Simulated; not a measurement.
# The vacancy V_Zn in ZnO (P6_3mc) at charge 0

Wanted: the geometry of V_Zn at charge 0 in ZnO (P6_3mc), and the states that it brings. We take a cell of 72 host atoms with 1 Zn taken out.

Main program and level: unnamed code; plane-wave PAW DFT, r2SCAN; relaxation and single points of a defect supercell.

## (1) Set-up

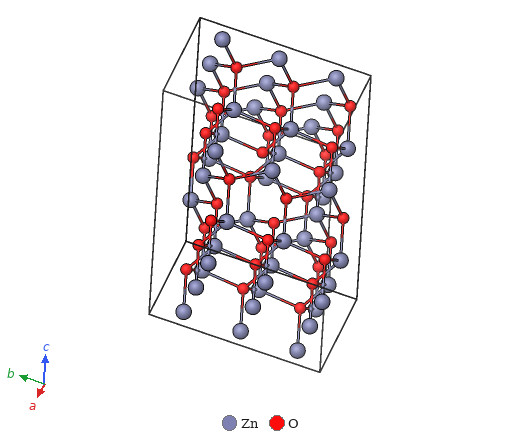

Start, viewed from a free direction; zinc blue, oxygen red. Some periodic images of atoms are drawn too.

The cell holds 71 atoms: 35 Zn and 36 O. Cell: a = 9.559 Å, b = 9.559 Å, c = 10.268 Å, α = 90.0°, β = 90.0°, γ = 120.0°. It derives from ZnO (space group P6_3mc). Nearest the centre at fractional (0.444, 0.556, 0.500): O11 at 1.94 Å, O42 at 1.94 Å, O35 at 1.94 Å, O39 at 1.95 Å, Zn13 at 3.16 Å, Zn44 at 3.16 Å, Zn37 at 3.16 Å, Zn9 at 3.16 Å.

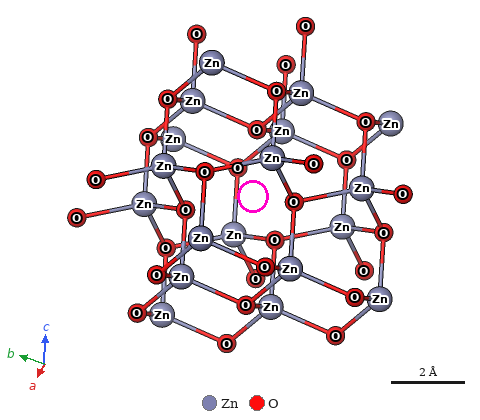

The atoms within 5 Å of the centre. A ring marks the centre wherever it is empty.

Coordinates:

```xyz
71
Lattice="9.5591 0.0000 0.0000 -4.7796 8.2784 0.0000 0.0000 0.0000 10.2681" Properties=species:S:1:pos:R:3 pbc="T T T"
Zn    1.5932    0.9198    2.5692
Zn    0.0000    1.8397    0.0021
O     1.5932    0.9198    4.5174
O     0.0000    1.8397    1.9504
Zn    1.5932    0.9198    7.7032
Zn    0.0000    1.8397    5.1362
O     1.5932    0.9198    9.6514
O     0.0000    1.8397    7.0844
Zn    0.0000    3.6793    2.5692
Zn   -1.5932    4.5991    0.0021
O     0.0000    3.6793    4.5174
O    -1.5932    4.5991    1.9504
Zn    0.0000    3.6793    7.7032
Zn   -1.5932    4.5991    5.1362
O     0.0000    3.6793    9.6514
O    -1.5932    4.5991    7.0844
Zn   -1.5932    6.4388    2.5692
Zn   -3.1864    7.3586    0.0021
O    -1.5932    6.4388    4.5174
O    -3.1864    7.3586    1.9504
Zn   -1.5932    6.4388    7.7032
Zn   -3.1864    7.3586    5.1362
O    -1.5932    6.4388    9.6514
O    -3.1864    7.3586    7.0844
Zn    4.7796    0.9198    2.5692
Zn    3.1864    1.8397    0.0021
O     4.7796    0.9198    4.5174
O     3.1864    1.8397    1.9504
Zn    4.7796    0.9198    7.7032
Zn    3.1864    1.8397    5.1362
O     4.7796    0.9198    9.6514
O     3.1864    1.8397    7.0844
Zn    3.1864    3.6793    2.5692
Zn    1.5932    4.5991    0.0021
O     3.1864    3.6793    4.5174
O     1.5932    4.5991    1.9504
Zn    3.1864    3.6793    7.7032
O     3.1864    3.6793    9.6514
O     1.5932    4.5991    7.0844
Zn    1.5932    6.4388    2.5692
Zn    0.0000    7.3586    0.0021
O     1.5932    6.4388    4.5174
O     0.0000    7.3586    1.9504
Zn    1.5932    6.4388    7.7032
Zn    0.0000    7.3586    5.1362
O     1.5932    6.4388    9.6514
O     0.0000    7.3586    7.0844
Zn    7.9659    0.9198    2.5692
Zn    6.3727    1.8397    0.0021
O     7.9659    0.9198    4.5174
O     6.3727    1.8397    1.9504
Zn    7.9659    0.9198    7.7032
Zn    6.3727    1.8397    5.1362
O     7.9659    0.9198    9.6514
O     6.3727    1.8397    7.0844
Zn    6.3727    3.6793    2.5692
Zn    4.7796    4.5991    0.0021
O     6.3727    3.6793    4.5174
O     4.7796    4.5991    1.9504
Zn    6.3727    3.6793    7.7032
Zn    4.7796    4.5991    5.1362
O     6.3727    3.6793    9.6514
O     4.7796    4.5991    7.0844
Zn    4.7796    6.4388    2.5692
Zn    3.1864    7.3586    0.0021
O     4.7796    6.4388    4.5174
O     3.1864    7.3586    1.9504
Zn    4.7796    6.4388    7.7032
Zn    3.1864    7.3586    5.1362
O     4.7796    6.4388    9.6514
O     3.1864    7.3586    7.0844
```

The host's dielectric constants go in as inputs: (5.30, 5.30, 5.34) for the electrons alone, (10.07, 10.07, 10.93) with the ions, from a response run on this crystal (DFPT, PBEsol) at that run's own cell.

The relaxed host is scaled by −1.5 % along all axes; the dielectric constants are those of the unstrained host.

The cell's shortest repeat is 9.6 Å.

## (2) Relaxing the atoms, r2SCAN

Each atom starts 0.05 Å or so off its site in a random direction: a symmetric start keeps its symmetry, and would miss off-centre moves and Jahn–Teller distortions. Forces are taken at one point at (¼, ¼, ¼).

A first try with fixed occupations did not converge (100 cycles in all, 91 s). This run has a Fermi–Dirac width of 0.01 eV.

q0.relax_smeared/input.yaml

```yaml
crystal:
  lattice:
    - [3.18637206, 0.0, 0.0]
    - [-1.59318603, 2.75947915, 0.0]
    - [0.0, 0.0, 5.13402537]
  atoms:
    - { symbol: Zn, position: [0.66666667, 0.33333333, 0.50041752] }
    - { symbol: Zn, position: [0.33333333, 0.66666667, 0.00041752] }
    - { symbol: O, position: [0.66666667, 0.33333333, 0.87989248] }
    - { symbol: O, position: [0.33333333, 0.66666667, 0.37989248] }
  supercell: [3, 3, 2]
  defects: [{ vacancy: 37 }]
basis:
  ecutwfc: 500
  xc_grid: 2
hamiltonian:
  xc: r2scan
  pseudopotentials: { kind: paw, paw: { folder: soft_1 } }
kpoints:
  mp_grid: { grid: [1, 1, 1], shift: [0.25, 0.25, 0.25] }
scf:
  occupations: { method: fermi_dirac, width: 0.01 }
  max_iter: 100
output:
  forces: true
  charged_corrections: { epsilon: [5.3, 5.3, 5.34], static_epsilon: [10.07, 10.07, 10.93] }
relax:
  f_tol: 0.02
  max_steps: 80
  random_displacement: { amplitude: 0.05, seed: 8827 }
checkpoint:
  write: "../q0.relax_smeared.run"
  compress: false
  write_wavefunctions: true
  write_every: 100000
```

Run with:

```console
$ dft run input.yaml --threads 8 --pin off --max-ram 15073MiB --backend cpu --events-out ev --progress --plain --runs-dir out
```

Numbers of over 12 decimals in the logs are rounded to 6 here.

The program printed:

```text
[... repeated set-up lines and file paths are left out, and long positions are rounded to six places ...]
Engine: dft, aarch64-unknown-linux-gnu
Pseudopotentials: kind: paw
Pseudopotential: Zn, paw, valence charge 12, recommended cutoff 500 eV (meta_gga), soft_1/Zn.paw
Pseudopotential: O, paw, valence charge 6, recommended cutoff 500 eV (meta_gga), soft_1/O.paw
Functional definition: r2SCAN
  parameter k0 = 0.174
  parameter k1 = 0.065
  parameter a1 = 4.9479
  exchange = r2scan_x(k0 = k0, k1 = k1, a1 = a1)
  correlation = r2scan_c
Crystal: 71 atoms, lattice volume = 812.558 Å³
Basis set: ecut = 500 eV, 20719 PW (Γ), exchange–correlation on 144×144×150 points (8 copies of the dense FFT grid, shifted against one another)
Bands: 389, of which v1, the nominal top of the filled ones, is band 318 counted from 1 (317 counted from 0)
Symmetry: 1 space group operations
k-points: 1
Non-local potential: Zn, projectors of the file, l = 0: 2, l = 1: 2, l = 2: 3, l = 3: 1
Non-local potential: O, projectors of the file, l = 0: 2, l = 1: 2, l = 2: 1
PAW form: soft (Blöchl's): semilocal exchange-correlation on the pseudo side does not see the compensation charge
PAW frozen core: Zn, regenerated for the run's functional (the file was generated under x = pbe(κ = 0.804, μ = 0.219515), c = pbe(β = 0.066725))
PAW frozen core: O, regenerated for the run's functional (the file was generated under x = pbe(κ = 0.804, μ = 0.219515), c = pbe(β = 0.066725))
PAW one-centre angular grid: Zn, 590 points (default); XC on 160 Gauss nodes
PAW one-centre angular grid: O, 302 points (default); XC on 160 Gauss nodes
Initial density: superposition of atomic densities (chi_scale 0.1, normalization cell, long waves kept (reshape's long-wave potential 0.42 eV rms))
Initial wavefunctions: pseudopotential atomic-orbital guess
Functional: x = r2scan, c = r2scan; τ floored in thin density (d = 2e-4 eV/Å³)
SCF iter   1: F=—  HF=-136901.815169 eV  |F-HF|=—  |Δ(HF+E_count)|=         —  Δρ=1.30e-1  dr2=7.89e1  dr2_τ=2.04e0  ethr=3.10e-3  ⟨swp⟩=6.0  Hψ=1672  notcnv=0  defer=3
preconditioner: auto → Resta (q_TF=auto, 2.619 Å⁻¹)  ε∞=5.7  [insulator: Δε(μ)=0.155 eV  Ē_g=15.088 eV  σ=0.010 eV  W_gap=1.00  n_scr=236 (ndim 8)  ℏωp=32.9 eV  f_vac=0.006  D(μ)=0.17/eV (n_scr^D=0)  ε∞_Penn≈5.7]
SCF iter   2: F=—  HF=-136886.176984 eV  |F-HF|=—  |Δ(HF+E_count)|=    1.56e1  Δρ=4.71e-2  dr2=1.80e1  dr2_τ=1.39e0  ethr=3.10e-3  ⟨swp⟩=3.0  Hψ=779  notcnv=0  defer=64
SCF iter   3: F=—  HF=-136884.697790 eV  |F-HF|=—  |Δ(HF+E_count)|=    1.48e0  Δρ=3.91e-2  dr2=1.28e1  dr2_τ=1.02e0  ethr=2.84e-3  ⟨swp⟩=2.0  Hψ=739  notcnv=0  defer=64
SCF iter   4: F=—  HF=-136883.991945 eV  |F-HF|=—  |Δ(HF+E_count)|=   7.06e-1  Δρ=2.52e-2  dr2=5.92e0  dr2_τ=4.51e-1  ethr=2.02e-3  ⟨swp⟩=2.0  Hψ=634  notcnv=0  defer=64
SCF iter   5: F=—  HF=-136883.730221 eV  |F-HF|=—  |Δ(HF+E_count)|=   2.62e-1  Δρ=1.27e-2  dr2=1.24e0  dr2_τ=4.07e-2  ethr=9.30e-4  ⟨swp⟩=2.0  Hψ=741  notcnv=0  defer=64
SCF iter   6: F=—  HF=-136884.062538 eV  |F-HF|=—  |Δ(HF+E_count)|=   3.32e-1  Δρ=2.66e-2  dr2=7.53e0  dr2_τ=3.15e-1  ethr=1.95e-4  ⟨swp⟩=3.0  Hψ=620  notcnv=0  defer=64  recentre
SCF iter   7: F=—  HF=-136884.224618 eV  |F-HF|=—  |Δ(HF+E_count)|=   1.62e-1  Δρ=2.85e-2  dr2=8.83e0  dr2_τ=3.33e-1  ethr=1.95e-4  ⟨swp⟩=2.0  Hψ=741  notcnv=0  defer=64
SCF iter   8: F=—  HF=-136883.913491 eV  |F-HF|=—  |Δ(HF+E_count)|=   3.11e-1  Δρ=1.50e-2  dr2=2.47e0  dr2_τ=8.84e-2  ethr=1.95e-4  ⟨swp⟩=2.0  Hψ=618  notcnv=0  defer=64
SCF iter   9: F=—  HF=-136883.883417 eV  |F-HF|=—  |Δ(HF+E_count)|=   3.01e-2  Δρ=9.91e-3  dr2=1.01e0  dr2_τ=4.99e-2  ethr=1.95e-4  ⟨swp⟩=2.0  Hψ=616  notcnv=0  defer=64
SCF iter  10: F=—  HF=-136883.894765 eV  |F-HF|=—  |Δ(HF+E_count)|=   1.13e-2  Δρ=1.36e-2  dr2=1.95e0  dr2_τ=5.80e-2  ethr=1.60e-4  ⟨swp⟩=2.0  Hψ=450  notcnv=0  defer=64
SCF iter  11: F=—  HF=-136883.841022 eV  |F-HF|=—  |Δ(HF+E_count)|=   5.37e-2  Δρ=5.94e-3  dr2=3.59e-1  dr2_τ=1.55e-2  ethr=1.60e-4  ⟨swp⟩=2.0  Hψ=331  notcnv=0  defer=64
SCF iter  12: F=—  HF=-136883.830169 eV  |F-HF|=—  |Δ(HF+E_count)|=   1.09e-2  Δρ=2.37e-3  dr2=5.15e-2  dr2_τ=7.76e-4  ethr=5.64e-5  ⟨swp⟩=1.0  Hψ=325  notcnv=0  defer=64
SCF iter  13: F=—  HF=-136883.828292 eV  |F-HF|=—  |Δ(HF+E_count)|=   1.88e-3  Δρ=1.19e-3  dr2=1.34e-2  dr2_τ=2.63e-4  ethr=8.10e-6  ⟨swp⟩=1.0  Hψ=325  notcnv=0  defer=64
SCF iter  14: F=—  HF=-136883.828702 eV  |F-HF|=—  |Δ(HF+E_count)|=   4.09e-4  Δρ=1.09e-3  dr2=1.22e-2  dr2_τ=4.10e-4  ethr=2.11e-6  ⟨swp⟩=2.0  Hψ=610  notcnv=0  defer=64
SCF iter  15: F=—  HF=-136883.828438 eV  |F-HF|=—  |Δ(HF+E_count)|=   2.63e-4  Δρ=3.86e-4  dr2=1.54e-3  dr2_τ=1.68e-4  ethr=1.91e-6  ⟨swp⟩=2.0  Hψ=326  notcnv=0  defer=64
SCF iter  16: F=—  HF=-136883.828712 eV  |F-HF|=—  |Δ(HF+E_count)|=   2.74e-4  Δρ=2.78e-4  dr2=7.52e-4  dr2_τ=4.26e-5  ethr=2.42e-7  ⟨swp⟩=2.0  Hψ=610  notcnv=0  defer=64
SCF iter  17: F=—  HF=-136883.828681 eV  |F-HF|=—  |Δ(HF+E_count)|=   3.14e-5  Δρ=1.04e-4  dr2=1.05e-4  dr2_τ=1.20e-5  ethr=1.18e-7  ⟨swp⟩=2.0  Hψ=604  notcnv=0  defer=64
SCF iter  18: F=—  HF=-136883.828679 eV  |F-HF|=—  |Δ(HF+E_count)|=   2.15e-6  Δρ=7.70e-5  dr2=5.70e-5  dr2_τ=2.11e-6  ethr=1.66e-8  ⟨swp⟩=1.0  Hψ=325  notcnv=0  defer=64
SCF iter  19: F=—  HF=-136883.828679 eV  |F-HF|=—  |Δ(HF+E_count)|=   2.57e-7  Δρ=7.79e-5  dr2=6.77e-5  dr2_τ=3.27e-6  ethr=8.97e-9  ⟨swp⟩=2.0  Hψ=609  notcnv=0  defer=64
SCF iter  20: F=-136883.828676 eV  HF=-136883.828678 eV  |F-HF|=1.42e-6  |Δ(HF+E_count)|=   1.26e-6  Δρ=1.62e-5  dr2=2.50e-6  dr2_τ=3.93e-7  ethr=1.57e-9  ⟨swp⟩=2.0  Hψ=1004  notcnv=0
SCF 1 converged in 20 iterations: F = -136883.828676 eV  dr2 = 2.50e-6
  greatest PAW one-centre occupation: 0.988 electrons in one spin orbital (limit 2), on the Zn atom at site 44 (counted from 0), in its partial waves of l = 2
relax step   1: F+E_penalty+E_count = -136883.82867630 eV  Δ(F+E_penalty+E_count) = +0.000e0 eV  max|allowed force component| = 1.383e0 eV/Å  Δτ_max = 0.0000 Å  (20 SCF iters, dr2 threshold 1.00e-5 eV, accepted)
[... the SCF cycles and remarks between the steps are left out from here to the last step ...]
relax step   2: F+E_penalty+E_count = -136884.75478339 eV  Δ(F+E_penalty+E_count) = -9.261e-1 eV  max|allowed force component| = 9.422e-1 eV/Å  Δτ_max = 0.0547 Å  (12 SCF iters, dr2 threshold 1.00e-4 eV, accepted)
relax step   3: F+E_penalty+E_count = -136885.43775409 eV  Δ(F+E_penalty+E_count) = -6.830e-1 eV  max|allowed force component| = 1.022e-1 eV/Å  Δτ_max = 0.1139 Å  (11 SCF iters, dr2 threshold 5.55e-5 eV, accepted)
relax step   4: F+E_penalty+E_count = -136885.44384758 eV  Δ(F+E_penalty+E_count) = -6.093e-3 eV  max|allowed force component| = 2.077e-2 eV/Å  Δτ_max = 0.0360 Å  (13 SCF iters, dr2 threshold 6.53e-7 eV, accepted)
relax step   5: F+E_penalty+E_count = -136885.44396561 eV  Δ(F+E_penalty+E_count) = -1.180e-4 eV  max|allowed force component| = 3.946e-2 eV/Å  Δτ_max = 0.0251 Å  (12 SCF iters, accepted)
relax step   6: F+E_penalty+E_count = -136885.44546755 eV  Δ(F+E_penalty+E_count) = -1.502e-3 eV  max|allowed force component| = 2.323e-2 eV/Å  Δτ_max = 0.0123 Å  (11 SCF iters, accepted)
SCF iter   1: F=—  HF=-136885.444911 eV  |F-HF|=—  |Δ(HF+E_count)|=         —  Δρ=3.46e-4  dr2=4.98e-4  dr2_τ=2.93e-3  ethr=6.83e-7  ⟨swp⟩=6.0  Hψ=1084  notcnv=0  defer=64
SCF iter   2: F=—  HF=-136885.445475 eV  |F-HF|=—  |Δ(HF+E_count)|=   5.64e-4  Δρ=1.33e-4  dr2=1.83e-4  dr2_τ=6.34e-6  ethr=7.82e-8  ⟨swp⟩=2.0  Hψ=773  notcnv=0  defer=64
SCF iter   3: F=—  HF=-136885.445441 eV  |F-HF|=—  |Δ(HF+E_count)|=   3.39e-5  Δρ=5.20e-5  dr2=3.50e-5  dr2_τ=6.15e-7  ethr=2.87e-8  ⟨swp⟩=2.0  Hψ=611  notcnv=0  defer=64
SCF iter   4: F=—  HF=-136885.445741 eV  |F-HF|=—  |Δ(HF+E_count)|=   3.01e-4  Δρ=3.47e-5  dr2=1.14e-5  dr2_τ=2.48e-7  ethr=5.50e-9  ⟨swp⟩=2.0  Hψ=607  notcnv=0  defer=64
SCF iter   5: F=—  HF=-136885.445740 eV  |F-HF|=—  |Δ(HF+E_count)|=   1.35e-6  Δρ=1.70e-5  dr2=3.43e-6  dr2_τ=7.00e-8  ethr=1.79e-9  ⟨swp⟩=2.0  Hψ=587  notcnv=0  defer=64
SCF iter   6: F=—  HF=-136885.445740 eV  |F-HF|=—  |Δ(HF+E_count)|=   2.96e-7  Δρ=9.38e-6  dr2=1.10e-6  dr2_τ=1.44e-8  ethr=5.39e-10  ⟨swp⟩=2.0  Hψ=611  notcnv=0  defer=64
SCF iter   7: F=—  HF=-136885.445740 eV  |F-HF|=—  |Δ(HF+E_count)|=   8.33e-8  Δρ=5.10e-6  dr2=3.15e-7  dr2_τ=4.51e-9  ethr=1.72e-10  ⟨swp⟩=1.0  Hψ=325  notcnv=0  defer=64
SCF iter   8: F=-136885.445740 eV  HF=-136885.445740 eV  |F-HF|=7.42e-8  |Δ(HF+E_count)|=   2.71e-8  Δρ=2.80e-6  dr2=8.04e-8  dr2_τ=1.24e-9  ethr=1.57e-11  ⟨swp⟩=4.0  Hψ=1019  notcnv=0
SCF 7 converged in 8 iterations: F = -136885.445740 eV  dr2 = 8.04e-8
relax step   7: F+E_penalty+E_count = -136885.44573966 eV  Δ(F+E_penalty+E_count) = -2.721e-4 eV  max|allowed force component| = 4.036e-3 eV/Å  Δτ_max = 0.0037 Å  (8 SCF iters, accepted)
NSCF: frozen V_eff on 1 k-points
the band table was solved once a step of the walk had ended and its energy, with any forces and stress, was formed, with the checks that follow a solve (1323 applications of the Hamiltonian). They found nothing against the state; [...]
iter 1 solved again at ethr=1.25e-11 eV; its pass at ethr=3.10e-3 eV (dr2=7.98e-8 eV) is discarded
SCF iter   1: F=—  HF=-136885.445740 eV  |F-HF|=—  |Δ(HF+E_count)|=         —  Δρ=2.79e-6  dr2=8.03e-8  dr2_τ=1.24e-9  ethr=1.25e-11  ⟨swp⟩=1.0  Hψ=1082  notcnv=0
SCF iter   2: F=-136885.445740 eV  HF=-136885.445740 eV  |F-HF|=5.18e-8  |Δ(HF+E_count)|=   3.52e-9  Δρ=2.46e-6  dr2=5.31e-8  dr2_τ=7.25e-10  ethr=1.25e-11  ⟨swp⟩=3.0  Hψ=994  notcnv=0
SCF 8 converged in 2 iterations: F = -136885.445740 eV  dr2 = 5.31e-8
NSCF: frozen V_eff on 1 k-points
the band table was solved once a step of the walk had ended and its energy, with any forces and stress, was formed, with the checks that follow a solve (1106 applications of the Hamiltonian). They found nothing against the state; [...]
SCF converged after 2 iterations
Free energy (F): -136885.445740 eV
Harris-Foulkes:  -136885.445740 eV  (|F-HF|=5.18e-8)
Internal energy: -136885.431437 eV  (E = F + TS)
E sigma→0 (E₀):  -136885.438588 eV
Entropy (-TS):   -0.014303 eV (-0.201 meV/atom)
Fermi energy:    7.098834 eV
--- Per-component energies (eV) ---
  E_band       = 948.347920
  E_kinetic    = 11233.677686
  E_local      = -78298.763025  (includes V_loc(G=0)·N_el)
  E_nonlocal   = 30971.728329
  E_hartree    = 29591.826751
  E_xc         = -4989.904387
  E_vxc        = -5456.202581  (∫ρ·V_xc dr)
  E_paw        = -73077.727777  (= ΣΔE_a)
  E_vpaw       = -17007.807901  (= ΣTr[D̂ρ^β])
  E_aug_tail   = 0.012038  (compensation charges beyond the density's cutoff)
  E_vtau       = 322.035579  (kinetic-family band-sum trace: ∫τ·v_τ [+ j·A + Jᵃ·Aᵃ] dr)
  E_ewald      = -52308.739580
  E_core_change = -7.541471  (= ΣΔE_core)
  E_smearing   = -0.014303  (= −TS)
  E_closure    = 0.000000  (closes the sum)
  Σ components = -136885.445740   (vs F -136885.445740, Δ=0.00e0)
--- Forces (eV/Å), atoms counted from 1 ---
  atom   1  Zn    -0.00200187    -0.00050081    -0.00053512
  atom   2  Zn    -0.00129146    -0.00109996     0.00147963
  [... 6 atoms left out ...]
  atom   9  Zn     0.00004048    -0.00123972    -0.00004752
  [... 1 atom left out ...]
  atom  11  O     -0.00167015     0.00140024     0.00114827
  [... 1 atom left out ...]
  atom  13  Zn    -0.00258624     0.00097153     0.00151049
  [... 19 atoms left out ...]
  atom  33  Zn     0.00204551    -0.00005517     0.00037316
  [... 1 atom left out ...]
  atom  35  O     -0.00402648    -0.00096978    -0.00220449
  [... 1 atom left out ...]
  atom  37  Zn    -0.00100169     0.00284935    -0.00130237
  [... 1 atom left out ...]
  atom  39  O      0.00216247     0.00153037     0.00063493
  atom  40  Zn     0.00173675     0.00021550     0.00083618
  [... 1 atom left out ...]
  atom  42  O     -0.00174070    -0.00110241    -0.00308848
  [... 1 atom left out ...]
  atom  44  Zn     0.00201633    -0.00014757     0.00059848
  [... 27 atoms left out ...]
  max |Σ_I F_I| component: 2.72e-3 eV/Å
--- Band table (eV) ---
  k-point 0: bands = ["-12.1112", "-12.0065", "-11.9417", "-11.9037", [... 381 left out ...] "18.1459", "18.2630", "18.3612", "18.3902"]
--- Relaxed structure (7 steps of the walk, 7 accepted, 0 SCFs on fresh bases) ---
  F+E_penalty+E_count = -136885.44573966 eV   max|allowed force component| = 4.036e-3 eV/Å
  atoms:
    - { symbol: Zn, position: [0.222511, 0.113452, 0.250249] }
    - { symbol: Zn, position: [0.111272, 0.224929, -4.886238329258203e-5] }
    [... 6 atoms left out ...]
    - { symbol: Zn, position: [0.228325, 0.449189, 0.254282] }
    [... 1 atom left out ...]
    - { symbol: O, position: [0.212292, 0.440906, 0.436976] }
    [... 1 atom left out ...]
    - { symbol: Zn, position: [0.226412, 0.446975, 0.742349] }
    [... 19 atoms left out ...]
    - { symbol: Zn, position: [0.552553, 0.448214, 0.254697] }
    [... 1 atom left out ...]
    - { symbol: O, position: [0.561635, 0.439580, 0.437446] }
    [... 1 atom left out ...]
    - { symbol: Zn, position: [0.554442, 0.446802, 0.742580] }
    [... 1 atom left out ...]
    - { symbol: O, position: [0.445191, 0.556349, 0.697034] }
    - { symbol: Zn, position: [0.551955, 0.772570, 0.254134] }
    [... 1 atom left out ...]
    - { symbol: O, position: [0.560243, 0.789126, 0.436889] }
    [... 1 atom left out ...]
    - { symbol: Zn, position: [0.554626, 0.775033, 0.742523] }
    [... 27 atoms left out ...]
```

Run time: 2.3 min. Hardware: 8 threads of Arm Neoverse V2, shared host; peak memory 2.8 GiB.

[end of part 1 of 2]

[Logs are printed without paths, hosts, clocks, repeated set-up lines and the standing remarks that a program may print on its own settings, such as how far it seeks lower states.]

[Hosts, paths, dates, database ids (printed as entryN), source tags and the programs' standing remarks are cut or masked in the printed files.]

[A defect's name tells the site on which it was built; relaxed atoms can leave that site.]

[For some hosts the program warned that the k-mesh of the response run may be too coarse for force constants and the static dielectric constant; such warnings are not shown here.]
